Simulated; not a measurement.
# HCN (SMILES C#N): a chain of runs

We compute a series of 58 runs (HF/STO-3G, UHF/STO-3G, HF/3-21G, UHF/3-21G, HF/6-31G*, UHF/6-31G*, B3LYP/6-31G*, UB3LYP/6-31G*, and more) of CHN. 

Program for the calculation: unnamed code.

**The experiment to reproduce.**

NIST CCCBDB quotes, for the gas: vertical ionisation energy 13.61 eV; adiabatic ionisation energy 13.6 eV.

The runs below are set against these values where they give the same quantity.

## 1. Starting point

HCN: 3 atoms, total charge 0, spin state singlet. SMILES: `C#N`. The coordinates come from a PBE0-D4/def2-TZVP relaxation. The run starts from this shape.

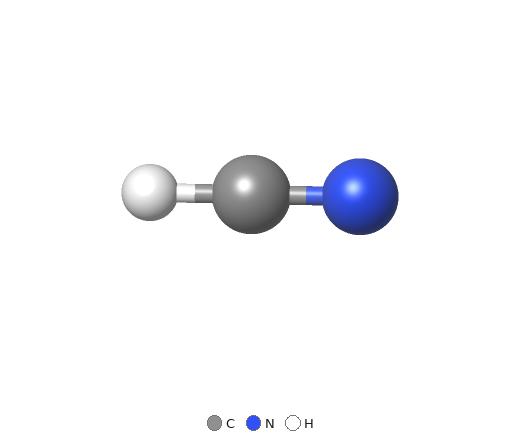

Viewed from a chosen angle; carbon grey, nitrogen blue, hydrogen white.

## 2. A geometry optimisation at HF/STO-3G (run 1)

Input file in.yaml:

```yaml
crystal:
  periodic: [false, false, false]
  atoms:
    - {symbol: C, position_ang: [-0.005600, -0.024400, -0.005600]}
    - {symbol: "N", position_ang: [0.252000, 1.061000, 0.255200]}
    - {symbol: H, position_ang: [-0.246400, -1.036600, -0.249500]}
basis:
  gaussian: {orbitals: STO-3G}
hamiltonian: {xc: hf}
relax: {f_tol: 0.002}
output: {orbitals: {seedname: orbitals}}
```

Command:

```sh
dft run in.yaml --threads 1 --pin off --max-ram 3480MiB --events-out events.jsonl --progress --plain --runs-dir runs
```

What it wrote (excerpt; [...] marks lines left out):

```text
Warning: RAYON_NUM_THREADS=1 ignored (pool sized by the plan → 1); use --threads N
[...]
Functional definition: HF
  name "HF"
[...]
156 factors; integrals over basis functions are off by at most 5.1e-6 eV
[...]
mean field -2494.60486079 eV, -91.6750377302 hartree, gradient 3.0e-5 eV, S^2 0.000000; 0 other end points of the search recorded, 0 dependent functions left out
[...]
reference -2494.60486079 eV, -91.6750377302 hartree; 7, 7 occupied and 4, 4 virtual orbitals, 156 factors
relax step   1: F+E_penalty+E_count = -2494.60486079 eV  Δ(F+E_penalty+E_count) = +0.000e0 eV  max|allowed force component| = 1.196e0 eV/Å  Δτ_max = 0.0000 Å  (28 SCF iters, accepted)
[...]
relax step   3: F+E_penalty+E_count = -2494.60951293 eV  Δ(F+E_penalty+E_count) = -9.099e-4 eV  max|allowed force component| = 5.448e-3 eV/Å  Δτ_max = 0.0020 Å  (24 SCF iters, accepted)
[...]
relax step   4: F+E_penalty+E_count = -2494.60951317 eV  Δ(F+E_penalty+E_count) = -2.417e-7 eV  max|allowed force component| = 1.507e-3 eV/Å  Δτ_max = 0.0000 Å  (24 SCF iters, accepted)
156 factors; integrals over basis functions are off by at most 5.0e-6 eV
mean field -2494.60951317 eV, -91.6752087020 hartree, gradient 4.0e-6 eV, S^2 0.000000; 1 other end points of the search recorded, 0 dependent functions left out
[...]
reference -2494.60951317 eV, -91.6752087020 hartree; 7, 7 occupied and 4, 4 virtual orbitals, 156 factors
Total energy: -2494.60951317 eV, -91.6752087020 hartree
Atom 0 at    -0.006145    -0.026285    -0.006170 Å, force    -0.001233     0.000569    -0.001507 eV/Å
Atom 1 at     0.253242     1.066030     0.256466 Å, force     0.000598    -0.000252     0.000731 eV/Å
Atom 2 at    -0.247097    -1.039745    -0.250196 Å, force     0.000634    -0.000317     0.000777 eV/Å
Dipole moment:    -0.115035    -0.484174    -0.116488 e Å
```

Wall time 0.64 s (1 thread of Arm Neoverse V1, shared host).

Step by step:

```tsv
step	energy from the first frame kept (eV)	largest force (eV/Å)
1	0.0000	1.2632
2	-0.0037	0.5742
3	-0.0047	0.0055
4	-0.0047	0.0020
```

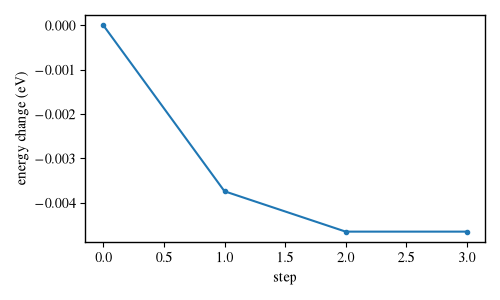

Energy along the run.

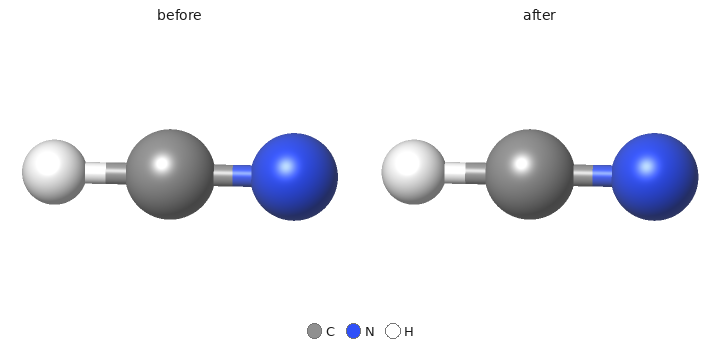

Before and after, at one scale.

After the run. Bond lengths: C1–N2 1.153 Å, C1–H3 1.070 Å. Angles: N2–C1–H3 180.0°.

## 3. Vibrational wavenumbers at HF/STO-3G (run 2)

Input file run.yaml:

```yaml
crystal:
  periodic: [false, false, false]
  atoms:
    - {symbol: C, position_ang: [-0.006145, -0.026285, -0.006170]}
    - {symbol: "N", position_ang: [0.253242, 1.066030, 0.256466]}
    - {symbol: H, position_ang: [-0.247097, -1.039745, -0.250196]}
basis:
  gaussian:
    orbitals: STO-3G
total_charge: 0
hamiltonian:
  xc: hf
phonons:
  temperatures:
    t_min: 298.15
    t_max: 298.15
    t_step: 1
```

Command:

```sh
dft run run.yaml --threads 1 --pin off --max-ram 3480MiB --events-out events.jsonl --progress --plain --runs-dir runs
```

What it wrote:

```text
Warning: RAYON_NUM_THREADS=1 ignored (pool sized by the plan → 1); use --threads N
[... 107 lines left out ...]
Total energy: -2494.60951317 eV, -91.6752087020 hartree
[... 3 lines left out ...]
Dipole moment:    -0.115035    -0.484174    -0.116488 e Å
Vibrations: 951.71 951.71 2540.72 3916.55 cm⁻¹, zero-point energy 0.518297 eV
```

Wall time 0.93 s (1 thread of Arm Neoverse V1, shared host).

Runs 3 to 51 aren't shown in full; the table further down has their settings and results.

## 4. Vibrational wavenumbers at CCSD(T)/cc-pVDZ (run 52)

Input file job.yaml:

```yaml
basis:
  gaussian: {orbitals: cc-pVDZ}
crystal:
  periodic: [false, false, false]
  atoms:
    - {symbol: C, position_ang: [-0.006842, -0.029336, -0.006871]}
    - {symbol: N, position_ang: [0.257533, 1.084149, 0.260809]}
    - {symbol: H, position_ang: [-0.250691, -1.054813, -0.253838]}
magnetization: {spin_polarized: false}
correlation: {method: ccsd_t}
accuracy: high
scf: {omitted_lower_state_checks: [cluster_reference]}
phonons: {temperatures: {t_min: 298.15, t_max: 298.15, t_step: 1}}
```

Command:

```sh
dft run job.yaml --threads 1 --pin off --max-ram 3480MiB --events-out events.jsonl --progress --plain --runs-dir runs
```

What it wrote:

```text
Warning: RAYON_NUM_THREADS=1 ignored (pool sized by the plan → 1); use --threads N
[... 68 lines left out ...]
2 core orbitals not correlated: weight in the atoms' cores, before any rotation towards them, 1.000 or more for the frozen orbitals, at most 0.000 for the correlated occupied ones
[... 112 lines left out ...]
2 core orbitals not correlated: weight in the atoms' cores, before any rotation towards them, 1.000 or more for the frozen orbitals, at most 0.000 for the correlated occupied ones
[... 113 lines left out ...]
2 core orbitals not correlated: weight in the atoms' cores, before any rotation towards them, 1.000 or more for the frozen orbitals, at most 0.000 for the correlated occupied ones
[... 88 lines left out ...]
Dipole moment:    -0.130524    -0.549356    -0.132173 e Å
[... 1 line left out ...]
Checks for a lower state left out: cluster_reference
```

Run time: 13 s. Hardware: 1 thread of Arm Neoverse V1, shared host; peak memory 0.12 GiB.

Runs 53 to 57 aren't shown in full; the table further down has their settings and results.

## 5. The doublet cation: a structure relaxation at UCCSD/cc-pVDZ (run 58)

Input file molecule.yaml:

```yaml
crystal:
  periodic: [false, false, false]
  atoms:
    - {symbol: C, position_ang: [-0.006479, -0.027795, -0.006503]}
    - {symbol: "N", position_ang: [0.256427, 1.079490, 0.259690]}
    - {symbol: H, position_ang: [-0.249949, -1.051695, -0.253087]}
basis:
  gaussian: {orbitals: cc-pVDZ}
total_charge: 1
magnetization: {spin_polarized: true, initial_magnetization: 1}
correlation: {method: ccsd}
accuracy: high
scf: {omitted_lower_state_checks: [cluster_reference]}
relax: {}
```

Command:

```sh
dft run molecule.yaml --threads 1 --pin off --max-ram 3480MiB --events-out events.jsonl --progress --plain --runs-dir runs
```

What it wrote:

```text
Warning: RAYON_NUM_THREADS=1 ignored (pool sized by the plan → 1); use --threads N
The last accepted step is kept in runs//last_step.txt (removed where the run ends without a failure and the disk answers)
[... 14 lines left out ...]
2 core orbitals not correlated: weight in the atoms' cores, before any rotation towards them, 1.000 or more for the frozen orbitals, at most 0.000 for the correlated occupied ones
[... 81 lines left out ...]
2 core orbitals not correlated: weight in the atoms' cores, before any rotation towards them, 1.000 or more for the frozen orbitals, at most 0.000 for the correlated occupied ones
[... 85 lines left out ...]
2 core orbitals not correlated: weight in the atoms' cores, before any rotation towards them, 1.000 or more for the frozen orbitals, at most 0.000 for the correlated occupied ones
[... 33 lines left out ...]
Dipole moment:    -0.154254    -0.649271    -0.156201 e Å
Checks for a lower state left out: cluster_reference
```

Run time: 18 s. Hardware: 1 thread of Arm Neoverse V1, shared host; peak memory 0.14 GiB.

Steps, from the record of the run:

```tsv
step	energy from the first frame kept (eV)	largest force (eV/Å)
1	0.0000	6.5010
2	-0.1901	0.2608
3	-0.1911	0.0252
4	-0.1911	0.0009
5	-0.1911	0.0014
```

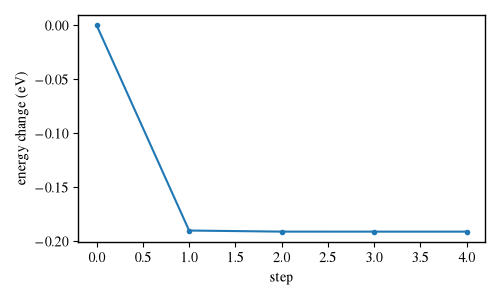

Energy along the run.

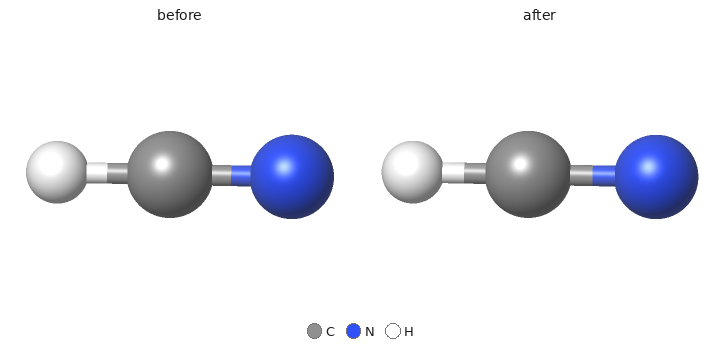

Before and after, at one scale.

After the run. Bond lengths: C1–N2 1.228 Å, C1–H3 1.106 Å. Angles: N2–C1–H3 180.0°.

## 6. Overview of the runs

```tsv
run	level	task	walk f tol	partner	energy (Eh)	dipole moment (D)	wall time
1	HF/STO-3G	optimise	0.002	base	-91.675209	2.45	0.64 s
2	HF/STO-3G	frequencies	–	base	-91.675209	2.45	0.93 s
3	UHF/STO-3G	energy	–	cation	-91.274385	–	0.1 s
4	UHF/STO-3G	optimise	–	cation	-91.280803	–	0.74 s
5	HF/3-21G	optimise	0.002	base	-92.354084	3.04	0.79 s
6	HF/3-21G	frequencies	–	base	-92.354084	3.04	1.4 s
7	UHF/3-21G	energy	–	cation	-91.905324	–	0.26 s
8	UHF/3-21G	optimise	–	cation	-91.905952	–	1.1 s
9	HF/6-31G* (Cartesian functions)	optimise	0.002	base	-92.875197	3.21	1.1 s
10	HF/6-31G* (Cartesian functions)	frequencies	–	base	-92.875197	3.21	2.6 s
11	UHF/6-31G* (Cartesian functions)	energy	–	cation	-92.428916	–	0.44 s
12	UHF/6-31G* (Cartesian functions)	optimise	–	cation	-92.436322	–	2 s
13	B3LYP/6-31G* (Cartesian functions)	optimise	0.002	base	-93.422618	2.90	2.2 s
14	B3LYP/6-31G* (Cartesian functions)	frequencies	–	base	-93.422618	2.90	4.2 s
15	UB3LYP/6-31G* (Cartesian functions)	energy	–	cation	-92.924854	–	3.3 s
16	UB3LYP/6-31G* (Cartesian functions)	optimise	–	cation	-92.932359	–	22 s
17	PBE/def2-SVP	optimise	0.002	base	-93.237958	2.76	1.8 s
18	PBE/def2-SVP	frequencies	–	base	-93.237958	2.76	3 s
19	UPBE/def2-SVP	energy	–	cation	-92.736490	–	17 s
20	UPBE/def2-SVP	optimise	–	cation	-92.742978	–	30 s
21	MP2/6-31G* (Cartesian functions)	optimise	0.002	base	-93.158943	2.95	1.4 s
22	MP2/6-31G* (Cartesian functions)	frequencies	–	base	-93.158943	2.95	2.6 s
23	UMP2/6-31G* (Cartesian functions)	energy	–	cation	-92.659263	–	0.42 s
24	UMP2/6-31G* (Cartesian functions)	optimise	–	cation	-92.661410	–	3.6 s
25	CCSD(T)/cc-pVTZ	optimise	0.002	base	-93.275219	2.94	53 s
26	CCSD(T)/cc-pVTZ	frequencies	–	base	-93.275219	2.94	2.9 min
27	r2SCAN/def2-TZVP	optimise	0.002	base	-93.404202	3.02	4.5 s
28	r2SCAN/def2-TZVP	frequencies	–	base	-93.404202	3.02	9 s
29	U-r2SCAN/def2-TZVP	energy	–	cation	-92.903514	–	26 s
30	U-r2SCAN/def2-TZVP	optimise	–	cation	-92.911232	–	86 s
31	MP2/cc-pVTZ	optimise	0.002	base	-93.253589	2.95	3.6 s
32	MP2/cc-pVTZ	frequencies	–	base	-93.253589	2.95	8.1 s
33	UMP2/cc-pVTZ	energy	–	cation	-92.740542	–	1.4 s
34	UMP2/cc-pVTZ	optimise	–	cation	-92.743684	–	11 s
35	PBE0/aug-cc-pVTZ	optimise	0.002	base	-93.343552	3.04	4.8 s
36	PBE0/aug-cc-pVTZ	frequencies	–	base	-93.343552	3.04	11 s
37	CCSD(T)/def2-TZVP	optimise	0.002	base	-93.275451	3.00	46 s
38	CCSD(T)/def2-TZVP	frequencies	–	base	-93.275451	3.00	2 min
39	MP2/aug-cc-pVDZ	optimise	0.002	base	-93.183659	3.03	3 s
40	MP2/aug-cc-pVDZ	frequencies	–	base	-93.183659	3.03	6.6 s
41	UMP2/aug-cc-pVDZ	energy	–	cation	-92.676611	–	1.3 s
42	UMP2/aug-cc-pVDZ	optimise	–	cation	-92.678279	–	8.7 s
43	PBE-D3(BJ)/def2-TZVP	optimise	0.002	base	-93.348006	2.93	3.3 s
44	PBE-D3(BJ)/def2-TZVP	frequencies	–	base	-93.348006	2.93	5.7 s
45	UPBE-D3(BJ)/def2-TZVP	energy	–	cation	-92.844639	–	40 s
46	UPBE-D3(BJ)/def2-TZVP	optimise	–	cation	-92.851935	–	67 s
47	wB97X-V/def2-TZVP	optimise	0.002	base	-93.429563	3.07	9 s
48	wB97X-V/def2-TZVP	frequencies	–	base	-93.429563	3.07	18 s
49	U-wB97X-V/def2-TZVP	energy	–	cation	-92.928051	–	20 s
50	U-wB97X-V/def2-TZVP	optimise	–	cation	-92.936041	–	1.7 min
51	CCSD(T)/cc-pVDZ	optimise	0.002	base	-93.189560	2.79	5.7 s
52	CCSD(T)/cc-pVDZ	frequencies	–	base	-93.189560	2.79	13 s
53	UCCSD(T)/cc-pVDZ	energy	–	cation	-92.699136	–	1.5 s
54	UCCSD(T)/cc-pVDZ	optimise	–	cation	-92.705650	–	20 s
55	CCSD/cc-pVDZ	optimise	0.002	base	-93.177156	2.83	4.8 s
56	CCSD/cc-pVDZ	frequencies	–	base	-93.177156	2.83	12 s
57	UCCSD/cc-pVDZ	energy	–	cation	-92.689400	–	1.7 s
58	UCCSD/cc-pVDZ	optimise	–	cation	-92.696424	–	18 s
```

## 7. Results

| quantity | value |
| --- | --- |
| doublet cation, run 58: total energy at the end | -92.69642 Eh |
| doublet cation, run 58: correlation energy (2 core orbitals frozen) | -253.3 mEh |
| doublet cation, run 58: ⟨S²⟩ of the reference determinant | 0.852 |
| doublet cation, run 58: T1 diagnostic | 0.045 |
| vertical ionisation energy (to the doublet cation), HF/6-31G* | 12.144 eV |
| vertical ionisation energy (to the doublet cation), MP2/aug-cc-pVDZ | 13.797 eV |
| vertical ionisation energy (to the doublet cation), wB97X-V/def2-TZVP | 13.647 eV |
| adiabatic ionisation energy (to the doublet cation, no zero-point term), HF/STO-3G | 10.732 eV |
| adiabatic ionisation energy (to the doublet cation, no zero-point term), HF/3-21G | 12.194 eV |
| adiabatic ionisation energy (to the doublet cation, no zero-point term), PBE/def2-SVP | 13.469 eV |
| adiabatic ionisation energy (to the doublet cation, no zero-point term), MP2/cc-pVTZ | 13.875 eV |
| adiabatic ionisation energy (to the doublet cation, no zero-point term), PBE-D3(BJ)/def2-TZVP | 13.499 eV |

**Reading.** At HF/6-31G*: the vertical ionisation energy comes to 12.14 eV (1172 kJ/mol). The measured vertical value is 13.61 eV (NIST CCCBDB): this level is 1.47 eV (11 %) too low. At MP2/aug-cc-pVDZ: the vertical ionisation energy comes to 13.80 eV (1331 kJ/mol). The measured vertical value is 13.61 eV (NIST CCCBDB): this level is 0.19 eV (1.4 %) too high. At wB97X-V/def2-TZVP: the vertical ionisation energy comes to 13.65 eV (315 kcal/mol). The measured vertical value is 13.61 eV (NIST CCCBDB): this level is 0.04 eV (0.3 %) too high. Totals of different functionals can't be ranked against each other. In runs 1, 2, 3, 4 the basis is minimal, so the values are rough. Spin contamination of the reference: run 4 ⟨S²⟩ = 1.38, run 3 ⟨S²⟩ = 1.17, run 8 ⟨S²⟩ = 1.15, run 7 ⟨S²⟩ = 1.11, run 54 ⟨S²⟩ = 0.87, run 58 ⟨S²⟩ = 0.85. Where it is this large, the reference is a mixture of spin states, and values that rest on it are in doubt. All runs together took 17 min, the longest 2.9 min.
